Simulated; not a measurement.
# Rb2AgSbCl6: a trial structure relaxed, part 2 of 3

Aim: relax Rb2AgSbCl6 from this start, structure listed in a database for this formula (Fm-3m, No. 225), and see where it ends.

DFT r2SCAN, scalar-relativistic, plane waves, PAW. Earlier steps stand in the parts before.

**3. Full relaxation**

Edit input.yaml of step 2 so:

```diff
@@ -19,3 +19,3 @@
 kpoints:
-  mp_grid: { grid: [4, 4, 4] }
+  mp_grid: { grid: [6, 6, 6] }
 hamiltonian:
@@ -23,4 +23,3 @@
 scf:
-  occupations: { method: gaussian, width: 0.1 }
-  lower_state_search: "off"
+  occupations: { method: gaussian, width: 0.02 }
 output:
@@ -29 +28,6 @@
   eigenvalues: true
+relax:
+  adjacent_minimum: "off"
+  f_tol: 0.01
+  max_steps: 80
+  cell: { stress_tol: 0.05 }
```

On the command line:

```bash
$ dft run input.yaml --threads 1 --pin off --max-ram 2560MiB --backend cpu --events-out ev --progress --plain --runs-dir out
```

The log of the run:

```text
Warning: RAYON_NUM_THREADS=1 ignored (pool sized by the plan → 1); use --threads N
Engine: dft, aarch64-unknown-linux-gnu
Pseudopotentials: kind: paw
Pseudopotential: Rb, paw, valence charge 9, recommended cutoff 500 eV (meta_gga), Rb.paw
Pseudopotential: Ag, paw, valence charge 19, recommended cutoff 500 eV (meta_gga), Ag.paw
Pseudopotential: Sb, paw, valence charge 15, recommended cutoff 500 eV (meta_gga), Sb.paw
Pseudopotential: Cl, paw, valence charge 7, recommended cutoff 500 eV (meta_gga), Cl.paw
Functional definition: r2SCAN
  parameter k0 = 0.174
  parameter k1 = 0.065
  parameter a1 = 4.9479
  exchange = r2scan_x(k0 = k0, k1 = k1, a1 = a1)
  correlation = r2scan_c
Crystal: 10 atoms, lattice volume = 311.423 Å³
Basis set: ecut = 500 eV, 7823 PW (Γ), exchange–correlation on 240×240×240 points (64 copies of the dense FFT grid, shifted against one another)
Bands: 57, of which v1, the nominal top of the filled ones, is band 47 counted from 1 (46 counted from 0)
Symmetry: 48 space group operations
Space group: Fm-3m (ITA 225), of the structure as read, at distance tolerance 6.8e-5 Å
k-points: 16 of 216
Non-local potential: Rb, projectors of the file, l = 0: 3, l = 1: 2, l = 2: 2
Non-local potential: Ag, projectors of the file, l = 0: 3, l = 1: 2, l = 2: 2, l = 3: 1
Non-local potential: Sb, projectors of the file, l = 0: 2, l = 1: 2, l = 2: 2, l = 3: 2
Non-local potential: Cl, projectors of the file, l = 0: 2, l = 1: 2, l = 2: 2
PAW form: soft (Blöchl's): semilocal exchange-correlation on the pseudo side does not see the compensation charge
PAW frozen core: Rb, regenerated for the run's functional (the file was generated under x = pbe(κ = 0.804, μ = 0.2195149727645171), c = pbe(β = 0.06672455060314922))
PAW frozen core: Ag, regenerated for the run's functional (the file was generated under x = pbe(κ = 0.804, μ = 0.2195149727645171), c = pbe(β = 0.06672455060314922))
PAW frozen core: Sb, regenerated for the run's functional (the file was generated under x = pbe(κ = 0.804, μ = 0.2195149727645171), c = pbe(β = 0.06672455060314922))
PAW frozen core: Cl, regenerated for the run's functional (the file was generated under x = pbe(κ = 0.804, μ = 0.2195149727645171), c = pbe(β = 0.06672455060314922))
PAW one-centre angular grid: Rb, 302 points (default); XC on 160 Gauss nodes
PAW one-centre angular grid: Ag, 590 points (default); XC on 160 Gauss nodes
PAW one-centre angular grid: Sb, 590 points (default); XC on 160 Gauss nodes
PAW one-centre angular grid: Cl, 302 points (default); XC on 160 Gauss nodes
Initial density: superposition of atomic densities (neutral atoms: chi_scale 0, normalization atom), corrected by the library's trained network
Initial wavefunctions: pseudopotential atomic-orbital guess
Functional: x = r2scan, c = r2scan; τ floored in thin density (d = 2e-4 eV/Å³)
SCF iter   1: F=—  HF=-27174.782621 eV  |F-HF|=—  |Δ(HF+E_count)|=         —  Δρ=5.00e-3  dr2=6.61e-2  dr2_τ=1.78e-2  ethr=1.77e-3  ⟨swp⟩=10.1  Hψ=4425  notcnv=0  defer=1
preconditioner: auto → Resta (q_TF=auto, 2.235 Å⁻¹)  ε∞=3.3  [insulator: Δε(μ)=1.697 eV  Ē_g=11.859 eV  σ=0.020 eV  W_gap=1.00  n_scr=58 (ndim 8)  ℏωp=17.9 eV  f_vac=0.092  D(μ)=0.00/eV (n_scr^D=0)  ε∞_Penn≈3.3]
SCF iter   2: F=—  HF=-27174.824799 eV  |F-HF|=—  |Δ(HF+E_count)|=   4.22e-2  Δρ=2.45e-3  dr2=8.64e-3  dr2_τ=1.14e-3  ethr=7.03e-5  ⟨swp⟩=3.4  Hψ=1770  notcnv=0  defer=89
SCF iter   3: F=—  HF=-27174.824659 eV  |F-HF|=—  |Δ(HF+E_count)|=   1.40e-4  Δρ=8.71e-4  dr2=1.44e-3  dr2_τ=9.06e-5  ethr=9.19e-6  ⟨swp⟩=2.8  Hψ=1569  notcnv=0  defer=89
SCF iter   4: F=—  HF=-27174.824731 eV  |F-HF|=—  |Δ(HF+E_count)|=   7.23e-5  Δρ=1.52e-4  dr2=8.26e-5  dr2_τ=1.02e-5  ethr=1.53e-6  ⟨swp⟩=2.0  Hψ=1207  notcnv=0  defer=89
SCF iter   5: F=—  HF=-27174.825024 eV  |F-HF|=—  |Δ(HF+E_count)|=   2.93e-4  Δρ=4.10e-5  dr2=6.66e-6  dr2_τ=5.69e-7  ethr=8.79e-8  ⟨swp⟩=2.6  Hψ=1451  notcnv=0  defer=89
SCF iter   6: F=—  HF=-27174.825025 eV  |F-HF|=—  |Δ(HF+E_count)|=   1.51e-6  Δρ=9.97e-6  dr2=4.63e-7  dr2_τ=2.16e-8  ethr=7.08e-9  ⟨swp⟩=2.0  Hψ=1339  notcnv=0  defer=89
SCF iter   7: F=-27174.825025 eV  HF=-27174.825026 eV  |F-HF|=3.70e-8  |Δ(HF+E_count)|=   8.04e-8  Δρ=3.03e-6  dr2=7.75e-8  dr2_τ=3.41e-9  ethr=1.06e-10  ⟨swp⟩=15.6  Hψ=4930  notcnv=0
SCF 1 converged in 7 iterations: F = -27174.825025 eV  dr2 = 7.75e-8
relax step   1: F+E_penalty+E_count = -27174.82502548 eV  Δ(F+E_penalty+E_count) = +0.000e0 eV  max|allowed force component| = 7.284e-3 eV/Å  Δτ_max = 0.0000 Å  P = -0.964 GPa  Ω = 311.423 Å³  (7 SCF iters, dr2 threshold 1.00e-7 eV, accepted)
Crystal: 10 atoms, lattice volume = 303.704 Å³
Basis set: ecut = 500 eV, 7727 PW (Γ), exchange–correlation on 240×240×240 points (64 copies of the dense FFT grid, shifted against one another)
Initial density: handed on by an earlier stage of this run
Initial wavefunctions: those handed on with the density
iter 1 solved again at ethr=3.96e-6 eV; its pass at ethr=3.10e-3 eV (dr2=3.73e-3 eV) is discarded
SCF iter   1: F=—  HF=-27174.813522 eV  |F-HF|=—  |Δ(HF+E_count)|=         —  Δρ=7.41e-4  dr2=3.62e-3  dr2_τ=2.64e-2  ethr=3.96e-6  ⟨swp⟩=4.4  Hψ=4495  notcnv=0
preconditioner: auto → Resta (q_TF=auto, 2.244 Å⁻¹)  ε∞=3.3  [insulator: Δε(μ)=1.600 eV  Ē_g=11.941 eV  σ=0.020 eV  W_gap=1.00  n_scr=58 (ndim 8)  ℏωp=18.1 eV  f_vac=0.077  D(μ)=0.00/eV (n_scr^D=0)  ε∞_Penn≈3.3]
SCF iter   2: F=—  HF=-27174.856356 eV  |F-HF|=—  |Δ(HF+E_count)|=   4.28e-2  Δρ=3.91e-4  dr2=9.91e-4  dr2_τ=3.67e-5  ethr=3.85e-6  ⟨swp⟩=4.4  Hψ=2026  notcnv=0
SCF iter   3: F=—  HF=-27174.856475 eV  |F-HF|=—  |Δ(HF+E_count)|=   1.19e-4  Δρ=2.39e-4  dr2=2.96e-4  dr2_τ=9.14e-6  ethr=1.05e-6  ⟨swp⟩=2.5  Hψ=1398  notcnv=0
SCF iter   4: F=—  HF=-27174.856412 eV  |F-HF|=—  |Δ(HF+E_count)|=   6.36e-5  Δρ=1.10e-4  dr2=5.51e-5  dr2_τ=3.92e-6  ethr=3.14e-7  ⟨swp⟩=2.0  Hψ=1645  notcnv=0
SCF iter   5: F=—  HF=-27174.856408 eV  |F-HF|=—  |Δ(HF+E_count)|=   4.14e-6  Δρ=2.85e-5  dr2=2.36e-6  dr2_τ=1.75e-7  ethr=5.87e-8  ⟨swp⟩=2.0  Hψ=1646  notcnv=0
SCF iter   6: F=-27174.856410 eV  HF=-27174.856410 eV  |F-HF|=2.66e-8  |Δ(HF+E_count)|=   2.40e-6  Δρ=8.79e-6  dr2=1.93e-7  dr2_τ=1.39e-8  ethr=1.06e-9  ⟨swp⟩=9.6  Hψ=4417  notcnv=0
the search or the solves at the SCF's close seem to have found levels that the self-consistency loop had missed (the run counts 1). By its estimate they hold under 1e-12 electrons; where the run keeps them, the occupations were computed again with them
SCF 2 converged in 6 iterations: F = -27174.856410 eV  dr2 = 1.93e-7
relax step   2: F+E_penalty+E_count = -27174.85641012 eV  Δ(F+E_penalty+E_count) = -3.138e-2 eV  max|allowed force component| = 6.924e-2 eV/Å  Δτ_max = 0.0030 Å  P = -0.259 GPa  Ω = 303.704 Å³  energy of the carried Pulay correction = +8.305e-4 eV  (6 SCF iters, dr2 threshold 1.00e-6 eV, accepted)
Crystal: 10 atoms, lattice volume = 299.024 Å³
Basis set: ecut = 500 eV, 7631 PW (Γ), exchange–correlation on 240×240×240 points (64 copies of the dense FFT grid, shifted against one another)
iter 1 solved again at ethr=3.19e-6 eV; its pass at ethr=3.10e-3 eV (dr2=3.00e-3 eV) is discarded
SCF iter   1: F=—  HF=-27174.843898 eV  |F-HF|=—  |Δ(HF+E_count)|=         —  Δρ=9.23e-4  dr2=3.06e-3  dr2_τ=3.64e-2  ethr=3.19e-6  ⟨swp⟩=4.4  Hψ=4485  notcnv=0
preconditioner: auto → Resta (q_TF=auto, 2.250 Å⁻¹)  ε∞=3.3  [insulator: Δε(μ)=1.545 eV  Ē_g=11.965 eV  σ=0.020 eV  W_gap=1.00  n_scr=58 (ndim 8)  ℏωp=18.2 eV  f_vac=0.073  D(μ)=0.00/eV (n_scr^D=0)  ε∞_Penn≈3.3]
SCF iter   2: F=—  HF=-27174.859626 eV  |F-HF|=—  |Δ(HF+E_count)|=   1.57e-2  Δρ=3.96e-4  dr2=4.86e-4  dr2_τ=4.15e-5  ethr=3.19e-6  ⟨swp⟩=3.9  Hψ=1942  notcnv=0
SCF iter   3: F=—  HF=-27174.859587 eV  |F-HF|=—  |Δ(HF+E_count)|=   3.90e-5  Δρ=2.08e-4  dr2=1.92e-4  dr2_τ=4.41e-6  ethr=5.17e-7  ⟨swp⟩=2.0  Hψ=1641  notcnv=0
SCF iter   4: F=—  HF=-27174.859803 eV  |F-HF|=—  |Δ(HF+E_count)|=   2.16e-4  Δρ=9.85e-5  dr2=3.83e-5  dr2_τ=2.16e-6  ethr=2.04e-7  ⟨swp⟩=2.0  Hψ=1384  notcnv=0
SCF iter   5: F=—  HF=-27174.859796 eV  |F-HF|=—  |Δ(HF+E_count)|=   7.21e-6  Δρ=2.52e-5  dr2=1.80e-6  dr2_τ=1.06e-7  ethr=4.07e-8  ⟨swp⟩=2.0  Hψ=1646  notcnv=0
SCF iter   6: F=-27174.859798 eV  HF=-27174.859798 eV  |F-HF|=9.40e-8  |Δ(HF+E_count)|=   1.80e-6  Δρ=5.24e-6  dr2=8.78e-8  dr2_τ=6.35e-9  ethr=3.19e-10  ⟨swp⟩=10.2  Hψ=4521  notcnv=0
SCF 3 converged in 6 iterations: F = -27174.859798 eV  dr2 = 8.78e-8
relax step   3: F+E_penalty+E_count = -27174.85979759 eV  Δ(F+E_penalty+E_count) = -3.387e-3 eV  max|allowed force component| = 8.372e-2 eV/Å  Δτ_max = 0.0206 Å  P = +0.021 GPa  Ω = 299.024 Å³  energy of the carried Pulay correction = +1.344e-3 eV  (6 SCF iters, dr2 threshold 3.00e-7 eV, accepted)
Crystal: 10 atoms, lattice volume = 300.131 Å³
iter 1 solved again at ethr=5.47e-7 eV; its pass at ethr=3.10e-3 eV (dr2=5.15e-4 eV) is discarded
SCF iter   1: F=—  HF=-27174.859451 eV  |F-HF|=—  |Δ(HF+E_count)|=         —  Δρ=4.04e-4  dr2=5.19e-4  dr2_τ=6.69e-3  ethr=5.47e-7  ⟨swp⟩=3.5  Hψ=4108  notcnv=0
preconditioner: auto → Resta (q_TF=auto, 2.248 Å⁻¹)  ε∞=3.3  [insulator: Δε(μ)=1.609 eV  Ē_g=11.950 eV  σ=0.020 eV  W_gap=1.00  n_scr=58 (ndim 8)  ℏωp=18.2 eV  f_vac=0.076  D(μ)=0.00/eV (n_scr^D=0)  ε∞_Penn≈3.3]
SCF iter   2: F=—  HF=-27174.861775 eV  |F-HF|=—  |Δ(HF+E_count)|=   2.32e-3  Δρ=1.66e-4  dr2=5.41e-5  dr2_τ=7.05e-6  ethr=5.47e-7  ⟨swp⟩=2.0  Hψ=1808  notcnv=0
SCF iter   3: F=—  HF=-27174.862091 eV  |F-HF|=—  |Δ(HF+E_count)|=   3.16e-4  Δρ=8.46e-5  dr2=2.10e-5  dr2_τ=6.45e-7  ethr=5.76e-8  ⟨swp⟩=2.3  Hψ=1573  notcnv=0
SCF iter   4: F=—  HF=-27174.862086 eV  |F-HF|=—  |Δ(HF+E_count)|=   4.79e-6  Δρ=2.03e-5  dr2=1.62e-6  dr2_τ=1.04e-7  ethr=2.23e-8  ⟨swp⟩=2.1  Hψ=1394  notcnv=0
SCF iter   5: F=-27174.862086 eV  HF=-27174.862086 eV  |F-HF|=2.04e-8  |Δ(HF+E_count)|=   9.26e-8  Δρ=7.09e-6  dr2=1.97e-7  dr2_τ=1.10e-8  ethr=4.66e-10  ⟨swp⟩=10.6  Hψ=4492  notcnv=0
SCF 4 converged in 5 iterations: F = -27174.862086 eV  dr2 = 1.97e-7
relax step   4: F+E_penalty+E_count = -27174.86208617 eV  Δ(F+E_penalty+E_count) = -2.289e-3 eV  max|allowed force component| = 2.804e-3 eV/Å  Δτ_max = 0.0098 Å  P = -0.000 GPa  Ω = 300.131 Å³  energy of the carried Pulay correction = +1.222e-3 eV  (5 SCF iters, dr2 threshold 4.38e-7 eV, accepted)
Initial wavefunctions: pseudopotential atomic-orbital guess (no wavefunctions were taken with the density)
iter 1 solved again at ethr=1.67e-7 eV; its pass at ethr=3.10e-3 eV (dr2=1.57e-4 eV) is discarded
SCF iter   1: F=—  HF=-27174.861038 eV  |F-HF|=—  |Δ(HF+E_count)|=         —  Δρ=4.28e-5  dr2=8.12e-7  dr2_τ=4.38e-6  ethr=1.67e-7  ⟨swp⟩=5.2  Hψ=7429  notcnv=0
preconditioner: auto → Resta (q_TF=auto, 2.248 Å⁻¹)  ε∞=3.3  [insulator: Δε(μ)=1.600 eV  Ē_g=11.952 eV  σ=0.020 eV  W_gap=1.00  n_scr=58 (ndim 8)  ℏωp=18.2 eV  f_vac=0.075  D(μ)=0.00/eV (n_scr^D=0)  ε∞_Penn≈3.3]
SCF iter   2: F=—  HF=-27174.860950 eV  |F-HF|=—  |Δ(HF+E_count)|=   8.76e-5  Δρ=2.22e-5  dr2=2.46e-7  dr2_τ=2.04e-7  ethr=8.64e-10  ⟨swp⟩=2.4  Hψ=1696  notcnv=0
SCF iter   3: F=—  HF=-27174.860951 eV  |F-HF|=—  |Δ(HF+E_count)|=   7.24e-7  Δρ=4.23e-6  dr2=4.56e-8  dr2_τ=8.45e-9  ethr=2.61e-10  ⟨swp⟩=2.0  Hψ=1515  notcnv=0
SCF iter   4: F=—  HF=-27174.860951 eV  |F-HF|=—  |Δ(HF+E_count)|=   3.12e-9  Δρ=9.09e-7  dr2=5.03e-9  dr2_τ=3.53e-10  ethr=4.85e-11  ⟨swp⟩=2.0  Hψ=1641  notcnv=0
SCF iter   5: F=—  HF=-27174.860951 eV  |F-HF|=—  |Δ(HF+E_count)|=  2.33e-10  Δρ=4.86e-7  dr2=7.15e-10  dr2_τ=4.29e-10  ethr=5.35e-12  ⟨swp⟩=2.0  Hψ=1466  notcnv=0
SCF iter   6: F=—  HF=-27174.860951 eV  |F-HF|=—  |Δ(HF+E_count)|=  9.09e-11  Δρ=2.85e-7  dr2=1.44e-10  dr2_τ=6.50e-11  ethr=1.00e-12  ⟨swp⟩=2.4  Hψ=1308  notcnv=0
SCF iter   7: F=-27174.860951 eV  HF=-27174.860951 eV  |F-HF|=7.28e-12  |Δ(HF+E_count)|=  4.37e-11  Δρ=3.85e-8  dr2=5.11e-12  dr2_τ=3.41e-12  ethr=1.00e-12  ⟨swp⟩=8.7  Hψ=3699  notcnv=0
SCF 5 converged in 7 iterations: F = -27174.860951 eV  dr2 = 5.11e-12
relax step   5: F+E_penalty+E_count = -27174.86095102 eV  Δ(F+E_penalty+E_count) = +1.135e-3 eV  max|allowed force component| = 2.757e-3 eV/Å  Δτ_max = 0.0000 Å  P = -0.002 GPa  Ω = 300.131 Å³  stress off target by 2.20e-3 GPa  SCF on the basis re-selected at this cell (its energy is not comparable with the rows above)  (7 SCF iters)
basis re-selected at this cell: Δ(F+E_penalty+E_count) = +1.135e-3 eV, ΔP = -0.002 GPa vs the last step (what re-selecting the basis moved, of the pressure what is left beyond the Pulay correction that the steps carried, after the strain that the cell walked since its last selection, with what the two solves' SCF thresholds leave and, on support functions, any second-order correction that the steps lacked; it is no measure of the basis error at this ecutwfc). This SCF's stress stands 2.20e-3 GPa from its target on what of the cell is left free (relax.cell.stress_tol is 5.00e-2 GPa) and its largest allowed force component is 2.76e-3 eV/Å (relax.f_tol is 1.00e-2 eV/Å): within both
SCF converged after 7 iterations
Free energy (F): -27174.860951 eV
Harris-Foulkes:  -27174.860951 eV  (|F-HF|=7.28e-12)
Internal energy: -27174.860951 eV  (E = F + TS)
E sigma→0 (E₀):  -27174.860951 eV
Fermi energy:    5.050024 eV
--- Per-component energies (eV) ---
  E_band       = -1029.247866
  E_kinetic    = 2083.474891
  E_local      = -8970.288675  (includes V_loc(G=0)·N_el)
  E_nonlocal   = 959.790053
  E_hartree    = 3632.883037
  E_xc         = -1178.494445
  E_vxc        = -1474.319256  (∫ρ·V_xc dr)
  E_paw        = -17792.514507  (= ΣΔE_a)
  E_vpaw       = -979.021396  (= ΣTr[D̂ρ^β])
  E_aug_tail   = 0.000268  (compensation charges beyond the density's cutoff)
  E_vtau       = 85.350171  (kinetic-family band-sum trace: ∫τ·v_τ [+ j·A + Jᵃ·Aᵃ] dr)
  E_ewald      = -5908.596005
  E_core_change = -1.115569  (= ΣΔE_core)
  E_smearing   = -0.000000  (= −TS)
  E_closure    = -0.000000  (closes the sum)
  Σ components = -27174.860951   (vs F -27174.860951, Δ=0.00e0)
--- Forces (eV/Å), atoms counted from 1 ---
  atom   1  Rb    -0.00000000    -0.00000000    -0.00000000
  atom   2  Rb    -0.00000000     0.00000000     0.00000000
  atom   3  Ag    -0.00000000     0.00000000    -0.00000000
  atom   4  Sb     0.00000000    -0.00000000    -0.00000000
  atom   5  Cl     0.00275718    -0.00000000     0.00000000
  atom   6  Cl     0.00000000    -0.00000000     0.00275718
  atom   7  Cl    -0.00275718     0.00000000    -0.00000000
  atom   8  Cl     0.00000000     0.00275718     0.00000000
  atom   9  Cl    -0.00000000    -0.00275718    -0.00000000
  atom  10  Cl    -0.00000000    -0.00000000    -0.00275718
  max |Σ_I F_I| component: 2.50e-17 eV/Å
--- Stress (GPa, compression-positive) ---
       -0.002202      -0.000000      -0.000000
       -0.000000      -0.002202      -0.000000
       -0.000000      -0.000000      -0.002202
  P = ⅓ Tr σ = -0.0022 GPa (-0.022 kbar)
--- Band table (eV; the first three rows and the last of 16) ---
  k-point 0: bands = ["-88.5997", "-51.2799", "-51.2799", "-51.2799", "-26.4479", "-26.4479", "-26.4376", "-26.4376", "-26.4376", "-23.2622", "-23.2601", "-12.0741", "-11.4521", "-11.4521", "-11.4521", "-11.2304", "-11.2304", "-6.8039", "-6.8039", "-6.8039", "-6.7749", "-6.7749", "-6.7749", "-5.5250", "-1.1464", "-1.1464", "-1.1464", "-0.3394", "-0.3394", "0.0560", "0.0560", "0.0560", "1.3498", "1.3498", "1.3498", "1.4677", "1.4677", "1.4677", "1.5166", "1.6488", "1.6488", "1.6488", "1.9176", "1.9176", "1.9176", "2.9802", "2.9802", "6.7486", "6.7486", "6.7486", "7.9553", "9.5346", "9.5346", "9.5786", "10.1504", "10.4858", "10.4858"]
  k-point 1: bands = ["-88.5997", "-51.2799", "-51.2799", "-51.2799", "-26.4479", "-26.4479", "-26.4376", "-26.4376", "-26.4376", "-23.2621", "-23.2602", "-12.0496", "-11.4889", "-11.4443", "-11.4443", "-11.2399", "-11.2399", "-6.7997", "-6.7997", "-6.7936", "-6.7744", "-6.7744", "-6.7695", "-5.4738", "-1.2962", "-1.1924", "-1.1924", "-0.1962", "-0.1962", "0.0728", "0.1015", "0.1015", "1.0585", "1.2015", "1.2015", "1.3840", "1.4648", "1.4648", "1.6654", "1.7370", "1.7370", "1.8330", "1.8330", "1.8762", "2.0293", "2.7917", "2.7917", "6.5334", "7.0407", "7.0407", "8.2007", "9.6982", "9.6982", "9.7324", "10.2001", "10.5635", "10.5996"]
  k-point 2: bands = ["-88.5997", "-51.2799", "-51.2799", "-51.2799", "-26.4479", "-26.4479", "-26.4376", "-26.4376", "-26.4376", "-23.2616", "-23.2606", "-11.9885", "-11.5743", "-11.4261", "-11.4261", "-11.2616", "-11.2616", "-6.7898", "-6.7898", "-6.7750", "-6.7750", "-6.7723", "-6.7595", "-5.3663", "-1.5694", "-1.2616", "-1.2616", "0.1250", "0.1250", "0.1427", "0.2257", "0.2257", "0.6766", "0.9387", "0.9387", "1.4397", "1.4397", "1.4788", "1.6345", "1.6345", "1.7171", "1.7669", "1.8159", "1.8159", "2.4844", "2.4844", "2.5759", "6.0917", "7.6267", "7.6267", "8.8044", "9.8555", "10.1013", "10.1013", "10.5103", "10.7923", "10.7925"]
  k-point 15: bands = ["-88.5997", "-51.2799", "-51.2799", "-51.2799", "-26.4479", "-26.4479", "-26.4376", "-26.4376", "-26.4376", "-23.2613", "-23.2609", "-11.9286", "-11.5384", "-11.4627", "-11.4619", "-11.3363", "-11.2452", "-6.7743", "-6.7722", "-6.7691", "-6.7646", "-6.7622", "-6.7610", "-5.3066", "-1.3771", "-1.0004", "-0.9260", "-0.4620", "-0.0785", "0.0279", "0.3050", "0.5017", "0.8082", "0.9016", "0.9921", "1.0036", "1.0372", "1.0524", "1.1767", "1.4431", "1.5203", "1.7242", "1.8448", "1.9842", "2.0458", "2.6529", "4.1423", "7.0630", "7.2805", "7.4405", "9.6424", "9.8966", "10.4482", "10.4885", "10.9001", "10.9421", "11.2820"]
--- Relaxed structure (4 steps of the walk, 4 accepted, 1 SCFs on fresh bases) ---
  F+E_penalty+E_count = -27174.86095102 eV   max|allowed force component| = 2.757e-3 eV/Å   (the final SCF, on the basis selected at the relaxed cell)
  cell:  # Å, volume = 300.1306 Å³
    - [1.5923037602798719e-34, 5.314063798113816, 5.314063798113816]
    - [5.314063798113816, 1.0827665569903128e-34, 5.314063798113816]
    - [5.314063798113816, 5.314063798113816, -4.203681927138862e-34]
  atoms:
    - { symbol: Rb, position: [0.7500000000000002, 0.7500000000000002, 0.7500000000000002] }
    - { symbol: Rb, position: [0.25000000000000006, 0.25000000000000006, 0.25000000000000006] }
    - { symbol: Ag, position: [0.5000000000000001, 0.5000000000000001, 0.5000000000000001] }
    - { symbol: Sb, position: [3.0167887019503187e-34, 8.061144517290838e-21, -8.061144517291269e-21] }
    - { symbol: Cl, position: [0.7513871454638723, 0.24861285453612791, 0.24861285453612791] }
    - { symbol: Cl, position: [0.24861285453612794, 0.24861285453612794, 0.7513871454638723] }
    - { symbol: Cl, position: [0.24861285453612803, 0.7513871454638722, 0.7513871454638722] }
    - { symbol: Cl, position: [0.24861285453612791, 0.7513871454638723, 0.24861285453612791] }
    - { symbol: Cl, position: [0.7513871454638722, 0.24861285453612803, 0.7513871454638722] }
    - { symbol: Cl, position: [0.7513871454638722, 0.7513871454638722, 0.24861285453612803] }
```

It took 3.9 min on 1 thread of Arm Neoverse V1, shared host; peak memory 1.6 GiB.

Step by step:

```csv
step,energy from step 1 (eV/cell),largest force component (eV/Å),pressure (GPa),volume (Å³)
1,0.0000,0.0073,-0.96,311.42
2,-0.0314,0.0692,-0.26,303.70
3,-0.0348,0.0837,0.02,299.02
4,-0.0371,0.0028,0.00,300.13
5,-0.0359,0.0028,0.00,300.13
```

Step 1 is the start. Step 5 repeats the geometry before it on a plane-wave basis chosen anew for that cell, so its energy need not be comparable with the rows above.

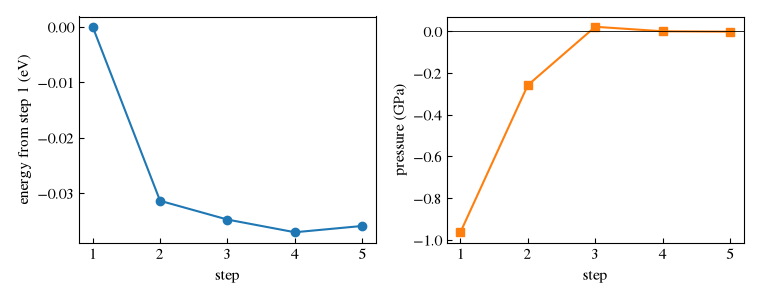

Energy and pressure along the relaxation.

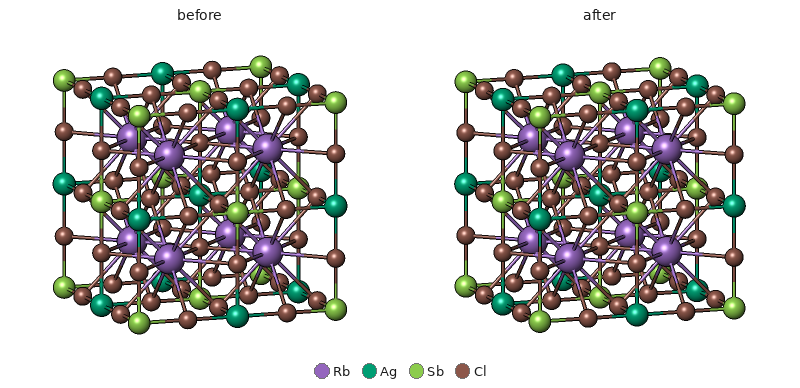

Before and after, at one scale.

Lengths and angles in the start's conventional setting:

|  | before | after | change |
| --- | --- | --- | --- |
| a (Å) | 10.760 | 10.628 | -1.2 % |
| b (Å) | 10.760 | 10.628 | -1.2 % |
| c (Å) | 10.760 | 10.628 | -1.2 % |
| volume (Å³/atom) | 31.14 | 30.01 | -3.6 % |
| shortest distance (Å) | 2.661 | 2.642 | -0.7 % |
| space group (0.01 Å) | Fm-3m | Fm-3m | same |

The run keeps the 48 symmetry operations of the start, so it could not have lowered the symmetry.

[end of part 2 of 3]
